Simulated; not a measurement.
**Single-point calculation of C (part 1 of 2)**

- system: C (slab, 24 atoms in the cell)
- method: DFT PBE+D3(BJ), scalar-relativistic, plane waves, PAW, PAW set soft_1, no spin polarisation

The structure derives from an entry of the Crystallography Open Database. Figures and captions count atoms from 1; the log counts them from 0 in places.

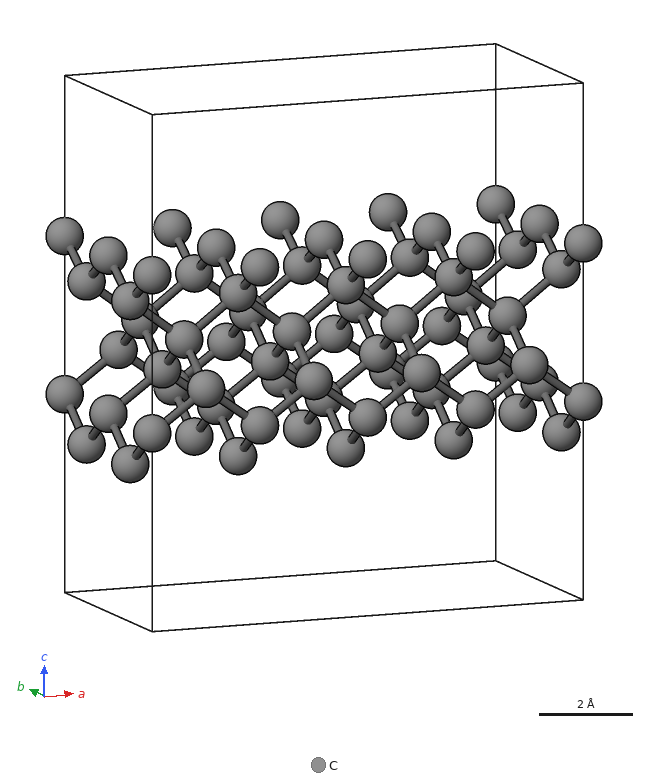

The structure (ball-and-stick view of the 2 × 1 repeat of the cell, with the vacuum cut short, seen slightly off an axis). An atom can appear more than once, as a periodic image. Near neighbours in the periodic cell (some may lie outside the picture): C has 2 C at 1.48 to 1.54 Å; C has 4 C at 1.48 to 1.57 Å.

## Input file
```yaml
crystal:
  lattice:
    - [5.0304222913, 0.0, 0.0]
    - [0.0, 5.0304222913, 0.0]
    - [0.0, 0.0, 21.6671833755]
  atoms:
    - { symbol: C, position: [0.0, 0.25, 0.184610982] }
    - { symbol: C, position: [0.0, 0.75, 0.184610982] }
    - { symbol: C, position: [0.5, 0.25, 0.184610982] }
    - { symbol: C, position: [0.5, 0.75, 0.184610982] }
    - { symbol: C, position: [0.0, 0.0, 0.2256528384] }
    - { symbol: C, position: [0.0, 0.5, 0.2256528384] }
    - { symbol: C, position: [0.5, 0.0, 0.2256528384] }
    - { symbol: C, position: [0.5, 0.5, 0.2256528384] }
    - { symbol: C, position: [0.25, 0.0, 0.2666946948] }
    - { symbol: C, position: [0.25, 0.5, 0.2666946948] }
    - { symbol: C, position: [0.75, 0.0, 0.2666946948] }
    - { symbol: C, position: [0.75, 0.5, 0.2666946948] }
    - { symbol: C, position: [0.25, 0.25, 0.3069391794] }
    - { symbol: C, position: [0.25, 0.75, 0.3069391794] }
    - { symbol: C, position: [0.75, 0.25, 0.3069391794] }
    - { symbol: C, position: [0.75, 0.75, 0.3069391794] }
    - { symbol: C, position: [0.0, 0.25, 0.3500647784] }
    - { symbol: C, position: [0.0, 0.75, 0.3500647784] }
    - { symbol: C, position: [0.5, 0.25, 0.3500647784] }
    - { symbol: C, position: [0.5, 0.75, 0.3500647784] }
    - { symbol: C, position: [0.0, 0.0, 0.3861684849] }
    - { symbol: C, position: [0.0, 0.5, 0.3861684849] }
    - { symbol: C, position: [0.5, 0.0, 0.3861684849] }
    - { symbol: C, position: [0.5, 0.5, 0.3861684849] }
basis:
  ecutwfc: 420
kpoints:
  mp_grid: { grid: [5, 5, 1] }
hamiltonian:
  xc: pbe
  pseudopotentials: { kind: paw, paw: { folder: soft_1 } }
  dispersion: d3bj
scf:
  occupations: { method: gaussian, width: 0.05 }
output:
  forces: true
  eigenvalues: true
  write_density: true
  write_potential: true
  elf: true
  volumetric_format: npy
efield:
  axis: 3
  dipole_correction: true
  ramp_width: 0.04
```

Hardware: 2 threads of Arm Neoverse N1, 98 GiB of memory available, shared host.

Launched with:
```bash
dft run input.yaml --threads 2 --pin off --max-ram 6144MiB --backend cpu --events-out ev --progress --plain --runs-dir out
```

## What the program printed
```
Engine: dft, aarch64-unknown-linux-gnu
Pseudopotentials: kind: paw
Pseudopotential: C, paw, valence charge 4, recommended cutoff 420 eV (normal), [file]
Functional definition: PBE
  parameter kappa = 0.804
  parameter beta = 0.06672455060314922
  exchange = pbe_x(kappa = kappa, mu = beta*pi^2/3)
  correlation = pbe_c(beta = beta)
Crystal: 24 atoms, lattice volume = 548.291 Å³
Basis set: ecut = 420 eV, 10741 PW (Γ), exchange–correlation on 72×72×300 points (8 copies of the dense FFT grid, shifted against one another)
Bands: 72, of which v1, the nominal top of the filled ones, is band 48 counted from 1 (47 counted from 0)
Symmetry: 16 space group operations
Space group: Pmm2 (ITA 25), of the structure as read, at distance tolerance 8.2e-5 Å
k-points: 9 of 25
Non-local potential: C, projectors of the file, l = 0: 2, l = 1: 2, l = 2: 1
PAW form: soft (Blöchl's): semilocal exchange-correlation on the pseudo side does not see the compensation charge
PAW one-centre angular grid: C, 110 points (default); XC on 64 Gauss nodes
Initial density: superposition of atomic densities (neutral atoms: chi_scale 0, normalization atom)
Initial wavefunctions: pseudopotential atomic-orbital guess
Functional: x = pbe(κ = 0.804, μ = 0.2195149727645171), c = pbe(β = 0.06672455060314922)
SCF iter   1: F=—  HF=-6001.225624 eV  |F-HF|=—  |Δ(HF+E_count)|=         —  Δρ=6.46e-2  dr2=1.69e1  ethr=3.10e-3  p=0.000 e·Å  D=6.39e-8 V/Å  ΔV_dip=-0.00 eV  dr2_dipole=7.05e-5  V_vac-E_F(+/−)=8.49/8.49 eV  ⟨swp⟩=8.8  Hψ=3802  notcnv=0  defer=58
efield: sawtooth ramp at fractional position 0.7654 (placed from the atoms, in the widest stretch of the axis that holds none; the zero of the levels goes with the place), width 0.0400; the density the first Hamiltonian is built on has a dipole p = 0.000 e·Å; the dipole correction subtracts the counter field D = 6.39e-8 V/Å, which shifts the + side's vacuum level by -0.00 eV against the − side's; the planar-averaged density in the ramp window peaks in size at 7.8e-7 e/Å³
preconditioner: auto → LDOS  [insulator: Δε(μ)=0.056 eV  Ē_g=14.510 eV  σ=0.050 eV  W_gap=0.55  n_scr=86 (ndim 8)  ℏωp=15.5 eV  f_vac=0.639  D(μ)=3.94/eV (n_scr^D=6)  ε∞_Penn≈2.1  β→1.0]
SCF iter   2: F=—  HF=-5996.221602 eV  |F-HF|=—  |Δ(HF+E_count)|=    5.00e0  Δρ=1.67e-2  dr2=1.51e0  ethr=3.10e-3  p=0.018 e·Å  D=6.04e-3 V/Å  ΔV_dip=-0.13 eV  dr2_dipole=2.10e-2  V_vac-E_F(+/−)=7.52/7.65 eV  ⟨swp⟩=3.2  Hψ=1593  notcnv=0  defer=140
SCF iter   3: F=—  HF=-5995.842514 eV  |F-HF|=—  |Δ(HF+E_count)|=   3.79e-1  Δρ=4.38e-3  dr2=1.61e-1  ethr=1.57e-3  p=0.014 e·Å  D=4.76e-3 V/Å  ΔV_dip=-0.10 eV  dr2_dipole=1.37e-5  V_vac-E_F(+/−)=7.51/7.61 eV  ⟨swp⟩=2.0  Hψ=1224  notcnv=0  defer=140
SCF iter   4: F=—  HF=-5995.818057 eV  |F-HF|=—  |Δ(HF+E_count)|=   2.45e-2  Δρ=1.46e-3  dr2=3.48e-2  ethr=1.67e-4  p=0.021 e·Å  D=6.95e-3 V/Å  ΔV_dip=-0.15 eV  dr2_dipole=2.65e-4  V_vac-E_F(+/−)=7.43/7.58 eV  ⟨swp⟩=2.1  Hψ=1049  notcnv=0  defer=140
SCF iter   5: F=—  HF=-5995.812495 eV  |F-HF|=—  |Δ(HF+E_count)|=   5.56e-3  Δρ=5.55e-4  dr2=4.91e-3  ethr=3.62e-5  p=0.024 e·Å  D=7.97e-3 V/Å  ΔV_dip=-0.17 eV  dr2_dipole=5.41e-5  V_vac-E_F(+/−)=7.34/7.51 eV  ⟨swp⟩=2.7  Hψ=926  notcnv=0  defer=140
SCF iter   6: F=—  HF=-5995.811686 eV  |F-HF|=—  |Δ(HF+E_count)|=   8.09e-4  Δρ=1.16e-4  dr2=1.67e-4  ethr=5.11e-6  p=0.027 e·Å  D=8.97e-3 V/Å  ΔV_dip=-0.19 eV  dr2_dipole=1.52e-5  V_vac-E_F(+/−)=7.30/7.50 eV  ⟨swp⟩=2.2  Hψ=896  notcnv=0  defer=140
SCF iter   7: F=—  HF=-5995.811728 eV  |F-HF|=—  |Δ(HF+E_count)|=   4.17e-5  Δρ=3.22e-5  dr2=1.29e-5  ethr=1.74e-7  p=0.029 e·Å  D=9.41e-3 V/Å  ΔV_dip=-0.20 eV  dr2_dipole=2.52e-6  V_vac-E_F(+/−)=7.29/7.49 eV  ⟨swp⟩=2.2  Hψ=1033  notcnv=0  defer=140
SCF iter   8: F=—  HF=-5995.812064 eV  |F-HF|=—  |Δ(HF+E_count)|=   3.36e-4  Δρ=9.55e-6  dr2=9.17e-7  ethr=1.34e-8  p=0.029 e·Å  D=9.65e-3 V/Å  ΔV_dip=-0.21 eV  dr2_dipole=1.44e-7  V_vac-E_F(+/−)=7.28/7.49 eV  ⟨swp⟩=2.3  Hψ=1033  notcnv=0  defer=140
SCF iter   9: F=—  HF=-5995.812064 eV  |F-HF|=—  |Δ(HF+E_count)|=   2.34e-7  Δρ=4.38e-6  dr2=2.06e-7  ethr=1.04e-10  p=0.029 e·Å  D=9.71e-3 V/Å  ΔV_dip=-0.21 eV  dr2_dipole=5.20e-9  V_vac-E_F(+/−)=7.28/7.49 eV  ⟨swp⟩=41.9  Hψ=9327  notcnv=0
SCF iter  10: F=-5995.812065 eV  HF=-5995.812064 eV  |F-HF|=1.15e-7  |Δ(HF+E_count)|=   8.89e-8  Δρ=1.92e-6  dr2=4.48e-8  ethr=1.04e-10  p=0.029 e·Å  D=9.73e-3 V/Å  ΔV_dip=-0.21 eV  dr2_dipole=3.62e-9  V_vac-E_F(+/−)=7.28/7.49 eV  ⟨swp⟩=15.0  Hψ=5149  notcnv=0
SCF 1 converged in 10 iterations: F = -5995.812065 eV  dr2 = 4.48e-8
  greatest PAW one-centre occupation: 0.666 electrons in one spin orbital (limit 2), on the C atom at site 23 (counted from 0), in its partial waves of l = 0
```

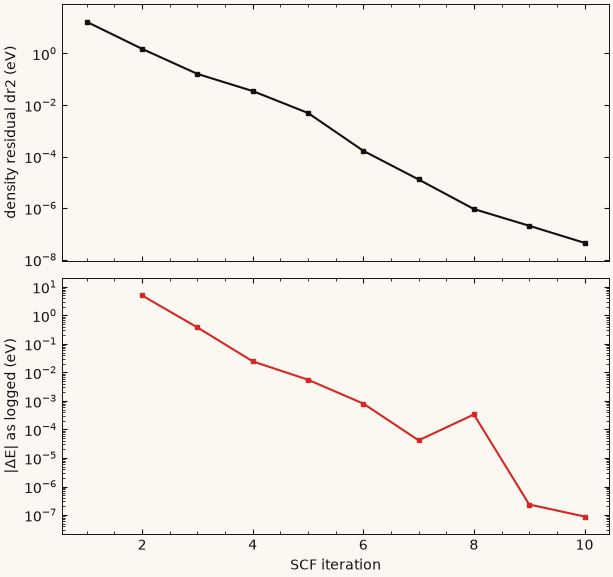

Convergence of the self-consistent field: density residual dr2 and size of the energy change against the SCF iteration. The residual falls at every step.

```
WARN: The output density's exchange-correlation potential varies sharply where the density is thin. Do not read a vacuum level from v_tot or v_xc, or from such a field of the output density. On a cell that repeats whose density bears no net charge and no dipole along the vacuum's axis use v_es (v_loc + v_h of the components); under efield.dipole_correction with no amplitude use v_es + v_field, which holds any external_charges[].barrier, or the levels of the report's work_function block, which leave it out; under a non-zero efield.amplitude the vacuum is tilted and has no level; on a cell that repeats and bears such a dipole with no correction it is tilted too, and efield.dipole_correction with no amplitude gives each side of its ramp a level where efield: is served; in a cell that repeats whose density bears a net charge (total_charge, or a fill off its count) it is curved and has none; of a slab under crystal.periodic whose density bears no net charge use v_es, which has a level on each side, short of where the two are joined; of another it falls or rises all the way out and has none; of a slab beside external_charges read slab_vacuum_level instead, which it has where they leave it neutral. The grid or the basis barely resolves most such structure, and the values can differ between equally converged runs; as a rule a tighter scf.convergence.dr2_threshold does not remove it. Where the density itself ripples (under the LDA too) a higher basis.ecutwfc lessens it. The files hold the spikes' plane waves up to the density's cutoff. Files: v_tot_of_output_density and the like, and their columns of v_z.tsv (output.write_potential); v_xc_of_output_density and the like, and their columns of v_comp_z.tsv (output.write_potential_components). Measured: with its Gaussian average of σ = 0.25 Å subtracted twice, the exchange-correlation potential is over 0.1 eV at 44 of the grid points where the equally averaged density (valence and model cores) is under 1e-3 e/Å³, and 0.242 eV at the most among them, at an averaged density of 6.9e-8 e/Å³. The input density's (outcome.potential() and, of a run that writes arrays, v_tot and v_xc) is over 0.1 eV, so measured, at 68 points of its own thin density, 0.115 eV at the most. See output.write_potential in the manual, Limitations
SCF converged after 10 iterations
Free energy (F): -5995.812065 eV
Harris-Foulkes:  -5995.812064 eV  (|F-HF|=1.15e-7)
Internal energy: -5995.796923 eV  (E = F + TS)
E sigma→0 (E₀):  -5995.804494 eV
Entropy (-TS):   -0.015141 eV (-0.631 meV/atom)
Fermi energy:    -2.234396 eV
Dipole field:    D = 0.009678 V/Å  (p = 0.029325 e·Å, saw-weighted, corrected)
Work function:   Φ+ = 7.2831 eV   Φ− = 7.4928 eV
Levels:          The Fermi level and band energies are counted from a zero that moves with the ramp; work functions are not
--- Per-component energies (eV) ---
  E_band       = -988.214198
  E_kinetic    = 2072.257048
  E_local      = -68569.457692  (includes V_loc(G=0)·N_el)
  E_nonlocal   = 560.889984
  E_hartree    = 33249.988485
  E_xc         = -1115.819014
  E_vxc        = -1374.634989  (∫ρ·V_xc dr)
  E_paw        = -2392.953024  (= ΣΔE_a)
  E_vpaw       = -177.213431  (= ΣTr[D̂ρ^β])
  E_aug_tail   = 0.000462  (compensation charges beyond the density's cutoff)
  E_efield     = 0.000142  (sawtooth field / dipole correction)
  E_vefield    = -0.025861  (∫n·V_field dr)
  E_ewald      = 30202.764584
  E_disp       = -3.467898  (pairwise vdW)
  E_smearing   = -0.015141  (= −TS)
  E_closure    = 0.000000  (closes the sum)
  Σ components = -5995.812065   (vs F -5995.812065, Δ=0.00e0)
```
